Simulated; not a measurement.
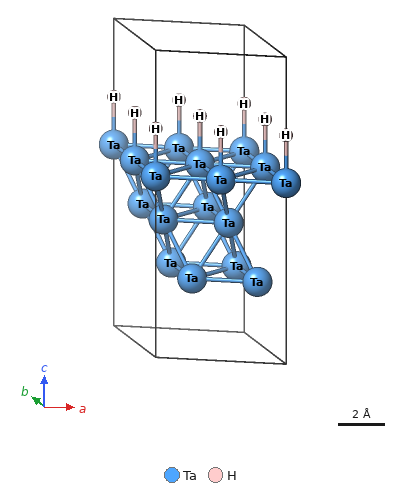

Fig. 1: The structure (ball-and-stick view of the 2 × 2 repeat of the cell, with the vacuum cut short, seen slightly off an axis). An atom can appear more than once, as a periodic image. Near neighbours in the periodic cell (some may lie outside the picture): Ta has 9 Ta at 2.93 Å; Ta has 12 Ta at 2.93 Å; Ta has 1 H at 2.17 Å and 9 Ta at 2.93 Å; H has 1 Ta at 2.17 Å.

# Run report: Ta3H, single-point calculation (part 1 of 2)

The run: single-point calculation of Ta3H (slab, 4 atoms in the cell). Method and program: DFT LDA, scalar-relativistic, plane waves, PAW, PAW set soft_1, spin-polarised.

The structure derives from an entry of the Crystallography Open Database.

### Output
```
Warning: [file] the record states the generating functional pbe (its physics header spells it `PBE`), which answers neither for hamiltonian.xc's functional nor for the lda family's — results may be inconsistent (PPs are generated against a specific XC)
Warning: [file] the record states the generating functional pbe (its physics header spells it `PBE`), which answers neither for hamiltonian.xc's functional nor for the lda family's — results may be inconsistent (PPs are generated against a specific XC)
Engine: dft, aarch64-unknown-linux-gnu
Pseudopotentials: kind: paw
Pseudopotential: Ta, paw, valence charge 13, recommended cutoff 420 eV (normal), [file]
Pseudopotential: H, paw, valence charge 1, recommended cutoff 420 eV (normal), [file]
Functional definition: SPW92
  exchange = slater_x
  correlation = pw_c
Crystal: 4 atoms, lattice volume = 161.645 Å³
Basis set: ecut = 420 eV, 3133 PW (Γ)
Bands: 25, of which v1, the nominal top of the filled ones, is band 20 counted from 1 (19 counted from 0)
Symmetry: 6 space group operations
k-points: 12 of 81 (time reversal used)
Non-local potential: Ta, projectors of the file, l = 0: 3, l = 1: 2, l = 2: 2, l = 3: 1
Non-local potential: H, projectors of the file, l = 0: 2, l = 1: 1
PAW form: soft (Blöchl's): semilocal exchange-correlation on the pseudo side does not see the compensation charge
PAW frozen core: Ta, regenerated for the run's functional, and the local potential with it (the file was generated under x = pbe(κ = 0.804, μ = 0.2195149727645171), c = pbe(β = 0.06672455060314922))
PAW one-centre angular grid: Ta, 590 points (default); XC on 64 Gauss nodes
PAW one-centre angular grid: H, 110 points (default); XC on 64 Gauss nodes
Initial density: superposition of atomic densities (neutral atoms: chi_scale 0, normalization atom)
Starting moments: Σ|m| = 1 μB on 1 of 4 sites
Initial wavefunctions: pseudopotential atomic-orbital guess
Functional: x = slater, c = lda
SCF iter   1: F=—  HF=-29062.761281 eV  |F-HF|=—  |Δ(HF+E_count)|=         —  Δρ=1.92e-2 (↑1.92e-2 ↓1.73e-2)  dr2=1.88e1  dr2_m=5.98e-2  M=0.556 μB ∫|m|=0.646 μB  β_m=0.30  ethr=3.10e-3  p=-0.000 e·Å  D=-6.79e-8 V/Å  ΔV_dip=0.00 eV  dr2_dipole=9.32e-1  V_vac-E_F(+/−)=7.58/7.58 eV  ⟨swp⟩=7.5  Hψ=3000  notcnv=0
efield: sawtooth ramp at fractional position 0.8232 (placed from the atoms, in the widest stretch of the axis that holds none; the zero of the levels goes with the place), width 0.0400; the density the first Hamiltonian is built on has a dipole p = -0.000 e·Å; the dipole correction subtracts the counter field D = -6.79e-8 V/Å, which shifts the + side's vacuum level by +0.00 eV against the − side's; the planar-averaged density in the ramp window peaks in size at 5.8e-6 e/Å³
preconditioner: auto → LDOS  [metal: Δε(μ)=0.019 eV  Ē_g=3.987 eV  σ=0.100 eV  W_gap=0.11  n_scr=14 (ndim 8)  ℏωp=11.7 eV  f_vac=0.528  D(μ)=5.00/eV (n_scr^D=16)]
spin=Collinear: LDOS preconditioning applied to the charge; magnetization (m = ρ↑ − ρ↓) channel mixes plain (no charge-response kernel on spin).
SCF iter   2: F=—  HF=-29061.863004 eV  |F-HF|=—  |Δ(HF+E_count)|=   8.98e-1  Δρ=1.34e-2 (↑1.34e-2 ↓1.22e-2)  dr2=7.60e0  dr2_m=4.47e-2  M=0.517 μB ∫|m|=0.602 μB  β_m=0.30  ethr=3.10e-3  p=-0.028 e·Å  D=-3.10e-2 V/Å  ΔV_dip=0.68 eV  dr2_dipole=2.54e-1  V_vac-E_F(+/−)=7.18/6.51 eV  ⟨swp⟩=2.5  Hψ=1032  notcnv=0  defer=2  κ⁻¹=1.0e0(r=1)
SCF iter   3: F=—  HF=-29061.393251 eV  |F-HF|=—  |Δ(HF+E_count)|=   4.70e-1  Δρ=7.72e-3 (↑7.03e-3 ↓7.72e-3)  dr2=1.25e0  dr2_m=4.20e-2  M=0.426 μB ∫|m|=0.519 μB  β_m=0.30  ethr=3.10e-3  p=-0.072 e·Å  D=-8.01e-2 V/Å  ΔV_dip=1.74 eV  dr2_dipole=5.90e-1  V_vac-E_F(+/−)=6.40/4.65 eV  ⟨swp⟩=3.0  Hψ=994  notcnv=0  defer=2  κ⁻¹=5.1e-3(r=2)
SCF iter   4: F=—  HF=-29061.449374 eV  |F-HF|=—  |Δ(HF+E_count)|=   5.61e-2  Δρ=7.64e-3 (↑6.42e-3 ↓7.64e-3)  dr2=1.26e0  dr2_m=2.97e-2  M=0.378 μB ∫|m|=0.475 μB  β_m=0.30  ethr=3.10e-3  p=-0.073 e·Å  D=-8.23e-2 V/Å  ΔV_dip=1.79 eV  dr2_dipole=5.23e-1  V_vac-E_F(+/−)=6.38/4.59 eV  ⟨swp⟩=1.0  Hψ=792  notcnv=0  defer=2  κ⁻¹=6.8e-4(r=3)
SCF iter   5: F=—  HF=-29061.464428 eV  |F-HF|=—  |Δ(HF+E_count)|=   1.51e-2  Δρ=6.01e-3 (↑5.34e-3 ↓6.01e-3)  dr2=3.33e-1  dr2_m=1.79e-2  M=0.367 μB ∫|m|=0.455 μB  β_m=0.30  ethr=3.10e-3  p=-0.057 e·Å  D=-6.35e-2 V/Å  ΔV_dip=1.38 eV  dr2_dipole=4.58e-4  V_vac-E_F(+/−)=6.60/5.21 eV  ⟨swp⟩=1.9  Hψ=688  notcnv=0  defer=2  κ⁻¹=3.4e-4(r=4)
SCF iter   6: F=—  HF=-29061.456018 eV  |F-HF|=—  |Δ(HF+E_count)|=   8.41e-3  Δρ=4.06e-3 (↑3.19e-3 ↓4.06e-3)  dr2=2.65e-2  dr2_m=1.41e-2  M=0.346 μB ∫|m|=0.425 μB  β_m=0.30  ethr=8.32e-4  p=-0.058 e·Å  D=-6.48e-2 V/Å  ΔV_dip=1.41 eV  dr2_dipole=2.64e-3  V_vac-E_F(+/−)=6.31/4.90 eV  ⟨swp⟩=2.0  Hψ=800  notcnv=0  defer=4  κ⁻¹=1.7e-4(r=5)
SCF iter   7: F=—  HF=-29061.473251 eV  |F-HF|=—  |Δ(HF+E_count)|=   1.72e-2  Δρ=3.56e-3 (↑2.40e-3 ↓3.56e-3)  dr2=4.81e-2  dr2_m=1.13e-2  M=0.323 μB ∫|m|=0.397 μB  β_m=0.30  ethr=6.63e-5  p=-0.058 e·Å  D=-6.44e-2 V/Å  ΔV_dip=1.40 eV  dr2_dipole=1.88e-3  V_vac-E_F(+/−)=6.15/4.75 eV  ⟨swp⟩=2.0  Hψ=887  notcnv=0  defer=4  κ⁻¹=6.8e-5(r=6)
SCF iter   8: F=—  HF=-29061.482347 eV  |F-HF|=—  |Δ(HF+E_count)|=   9.10e-3  Δρ=3.00e-3 (↑1.84e-3 ↓3.00e-3)  dr2=1.74e-2  dr2_m=8.20e-3  M=0.304 μB ∫|m|=0.374 μB  β_m=0.30  ethr=6.63e-5  p=-0.054 e·Å  D=-6.08e-2 V/Å  ΔV_dip=1.33 eV  dr2_dipole=3.45e-4  V_vac-E_F(+/−)=6.16/4.83 eV  ⟨swp⟩=1.8  Hψ=652  notcnv=0  defer=4  κ⁻¹=1.7e-6(r=7)
SCF iter   9: F=—  HF=-29061.490114 eV  |F-HF|=—  |Δ(HF+E_count)|=   7.77e-3  Δρ=2.87e-3 (↑1.40e-3 ↓2.87e-3)  dr2=2.71e-2  dr2_m=6.17e-3  M=0.283 μB ∫|m|=0.350 μB  β_m=1.20  ethr=4.35e-5  p=-0.054 e·Å  D=-6.08e-2 V/Å  ΔV_dip=1.32 eV  dr2_dipole=2.28e-3  V_vac-E_F(+/−)=6.16/4.83 eV  ⟨swp⟩=1.7  Hψ=622  notcnv=0  defer=4
Mixer restart at iter 9: flushing history
spin-set hold released at iteration 9 (site moments contracting): the magnetisation degrees of freedom join the quasi-Newton model from the next iteration; the mixer history was flushed
SCF iter  10: F=—  HF=-29061.505881 eV  |F-HF|=—  |Δ(HF+E_count)|=   1.58e-2  Δρ=2.22e-3 (↑6.42e-4 ↓2.22e-3)  dr2=5.14e-2  dr2_m=2.04e-3  M=0.205 μB ∫|m|=0.265 μB  β_m=0.55  ethr=4.35e-5  p=-0.054 e·Å  D=-6.10e-2 V/Å  ΔV_dip=1.33 eV  dr2_dipole=1.34e-2  V_vac-E_F(+/−)=6.18/4.85 eV  ⟨swp⟩=2.2  Hψ=758  notcnv=0  defer=4
density mixer auto → msr1: a metal under ldos (density of states about μ 2.65 of a free-electron gas's, 14 screened modes)
SCF iter  11: F=—  HF=-29061.503101 eV  |F-HF|=—  |Δ(HF+E_count)|=   2.78e-3  Δρ=2.03e-3 (↑7.06e-4 ↓2.03e-3)  dr2=2.42e-2  dr2_m=2.47e-3  M=0.220 μB ∫|m|=0.282 μB  β_m=0.77  ethr=4.35e-5  p=-0.055 e·Å  D=-6.16e-2 V/Å  ΔV_dip=1.34 eV  dr2_dipole=6.60e-3  V_vac-E_F(+/−)=6.20/4.86 eV  ⟨swp⟩=1.5  Hψ=683  notcnv=0  defer=4
SCF iter  12: F=—  HF=-29061.509812 eV  |F-HF|=—  |Δ(HF+E_count)|=   6.71e-3  Δρ=1.08e-3 (↑1.08e-3 ↓5.57e-4)  dr2=2.83e-3  dr2_m=9.34e-4  M=0.127 μB ∫|m|=0.188 μB  β_m=0.89  ethr=4.35e-5  p=-0.059 e·Å  D=-6.58e-2 V/Å  ΔV_dip=1.43 eV  dr2_dipole=1.21e-3  V_vac-E_F(+/−)=6.32/4.88 eV  ⟨swp⟩=2.2  Hψ=756  notcnv=0  defer=4
SCF iter  13: F=—  HF=-29061.514506 eV  |F-HF|=—  |Δ(HF+E_count)|=   4.69e-3  Δρ=8.34e-4 (↑8.34e-4 ↓2.33e-4)  dr2=9.57e-3  dr2_m=2.29e-4  M=0.041 μB ∫|m|=0.087 μB  β_m=0.62  ethr=7.09e-6  p=-0.059 e·Å  D=-6.65e-2 V/Å  ΔV_dip=1.45 eV  dr2_dipole=4.06e-3  V_vac-E_F(+/−)=6.33/4.88 eV  ⟨swp⟩=3.0  Hψ=928  notcnv=0  defer=4  recentre
SCF iter  14: F=—  HF=-29061.513924 eV  |F-HF|=—  |Δ(HF+E_count)|=   5.82e-4  Δρ=5.08e-4 (↑5.08e-4 ↓2.86e-4)  dr2=5.56e-4  dr2_m=2.24e-4  M=0.048 μB ∫|m|=0.089 μB  β_m=0.83  ethr=7.09e-6  p=-0.059 e·Å  D=-6.55e-2 V/Å  ΔV_dip=1.43 eV  dr2_dipole=2.74e-4  V_vac-E_F(+/−)=6.31/4.88 eV  ⟨swp⟩=1.8  Hψ=674  notcnv=0  defer=4
SCF iter  15: F=—  HF=-29061.515039 eV  |F-HF|=—  |Δ(HF+E_count)|=   1.12e-3  Δρ=1.20e-4 (↑9.50e-5 ↓1.20e-4)  dr2=2.32e-4  dr2_m=1.22e-5  M=-0.011 μB ∫|m|=0.012 μB  β_m=0.84  ethr=1.39e-6  p=-0.058 e·Å  D=-6.54e-2 V/Å  ΔV_dip=1.42 eV  dr2_dipole=1.01e-4  V_vac-E_F(+/−)=6.30/4.88 eV  ⟨swp⟩=3.2  Hψ=959  notcnv=0  defer=4
SCF iter  16: F=—  HF=-29061.515043 eV  |F-HF|=—  |Δ(HF+E_count)|=   3.98e-6  Δρ=8.36e-5 (↑8.36e-5 ↓3.38e-5)  dr2=7.61e-5  dr2_m=3.68e-6  M=0.001 μB ∫|m|=0.013 μB  β_m=0.92  ethr=5.81e-7  p=-0.058 e·Å  D=-6.52e-2 V/Å  ΔV_dip=1.42 eV  dr2_dipole=3.13e-5  V_vac-E_F(+/−)=6.30/4.88 eV  ⟨swp⟩=2.2  Hψ=798  notcnv=0  defer=4
SCF iter  17: F=—  HF=-29061.515057 eV  |F-HF|=—  |Δ(HF+E_count)|=   1.39e-5  Δρ=2.43e-5 (↑1.28e-5 ↓2.43e-5)  dr2=7.22e-6  dr2_m=1.70e-7  M=-0.001 μB ∫|m|=0.003 μB  β_m=0.88  ethr=1.90e-7  p=-0.058 e·Å  D=-6.49e-2 V/Å  ΔV_dip=1.41 eV  dr2_dipole=1.69e-6  V_vac-E_F(+/−)=6.29/4.88 eV  ⟨swp⟩=2.2  Hψ=781  notcnv=0  defer=4
SCF iter  18: F=—  HF=-29061.515057 eV  |F-HF|=—  |Δ(HF+E_count)|=   1.23e-7  Δρ=7.82e-6 (↑7.39e-6 ↓7.82e-6)  dr2=3.70e-7  dr2_m=6.63e-8  M=-0.001 μB ∫|m|=0.001 μB  β_m=0.82  ethr=1.80e-8  p=-0.058 e·Å  D=-6.50e-2 V/Å  ΔV_dip=1.42 eV  dr2_dipole=2.03e-10  V_vac-E_F(+/−)=6.30/4.88 eV  ⟨swp⟩=2.2  Hψ=800  notcnv=0  defer=4
SCF iter  19: F=—  HF=-29061.515057 eV  |F-HF|=—  |Δ(HF+E_count)|=   9.07e-8  Δρ=4.34e-6 (↑4.34e-6 ↓3.80e-6)  dr2=3.63e-8  dr2_m=2.19e-8  M=-0.001 μB ∫|m|=0.001 μB  β_m=0.88  ethr=2.50e-10  p=-0.058 e·Å  D=-6.50e-2 V/Å  ΔV_dip=1.42 eV  dr2_dipole=2.58e-9  V_vac-E_F(+/−)=6.29/4.88 eV  ⟨swp⟩=12.2  Hψ=5265  notcnv=0
SCF iter  20: F=—  HF=-29061.515057 eV  |F-HF|=—  |Δ(HF+E_count)|=   4.61e-8  Δρ=1.82e-6 (↑1.77e-6 ↓1.82e-6)  dr2=2.69e-8  dr2_m=4.01e-9  M=-0.000 μB ∫|m|=0.000 μB  β_m=0.94  ethr=9.07e-11  p=-0.058 e·Å  D=-6.50e-2 V/Å  ΔV_dip=1.41 eV  dr2_dipole=7.50e-9  V_vac-E_F(+/−)=6.29/4.88 eV  ⟨swp⟩=9.9  Hψ=3878  notcnv=0
SCF iter  21: F=—  HF=-29061.515057 eV  |F-HF|=—  |Δ(HF+E_count)|=   9.32e-9  Δρ=7.20e-7 (↑6.79e-7 ↓7.20e-7)  dr2=2.37e-9  dr2_m=5.90e-10  M=-0.000 μB ∫|m|=0.000 μB  β_m=0.97  ethr=6.72e-11  p=-0.058 e·Å  D=-6.50e-2 V/Å  ΔV_dip=1.41 eV  dr2_dipole=1.00e-9  V_vac-E_F(+/−)=6.29/4.88 eV  ⟨swp⟩=9.1  Hψ=3655  notcnv=0
SCF iter  22: F=-29061.515057 eV  HF=-29061.515057 eV  |F-HF|=5.82e-11  |Δ(HF+E_count)|=   1.67e-9  Δρ=1.75e-7 (↑1.75e-7 ↓1.72e-7)  dr2=1.69e-10  dr2_m=2.70e-11  M=-0.000 μB ∫|m|=0.000 μB  ethr=5.92e-12  p=-0.058 e·Å  D=-6.50e-2 V/Å  ΔV_dip=1.41 eV  dr2_dipole=5.61e-13  V_vac-E_F(+/−)=6.29/4.88 eV  ⟨swp⟩=8.4  Hψ=3384  notcnv=0
SCF 1 converged in 22 iterations: F = -29061.515057 eV  dr2 = 1.69e-10
  greatest PAW one-centre occupation: 0.999 electrons in one spin orbital (limit 2), on the Ta atom at site 1 (counted from 0), in its partial waves of l = 0
```

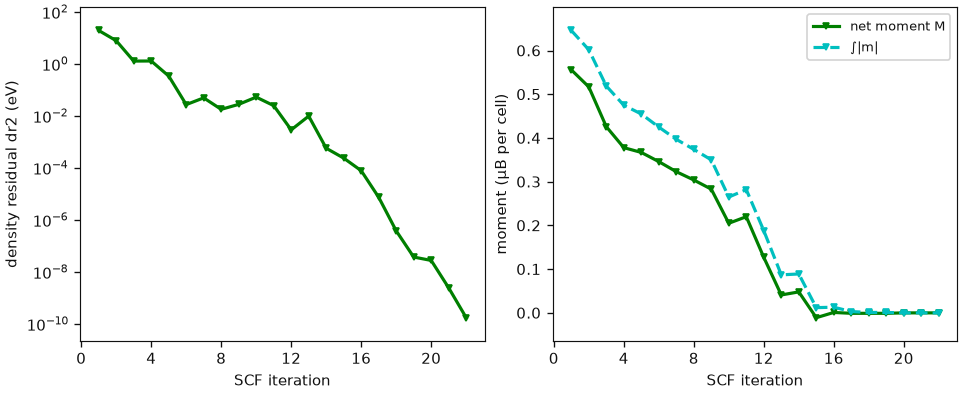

Fig. 2: Convergence of the self-consistent field: density residual dr2 and magnetic moment against the SCF iteration. The residual comes down, with one marked jump up, by a factor of about 3, at step 13. The net moment goes from 0.6 to 0.0 μB per cell, and ∫|m| falls to zero.

Run time: the LDA single point behind this (4 atoms in its input) took 23 s of wall time on one thread of Arm Neoverse V2, with a peak memory of 0.36 GiB. The command was `dft run input.yaml --threads 1 --pin off --max-ram 3072MiB --backend cpu --events-out ev --progress --plain --runs-dir out`. The host was shared, and the program was a development build.
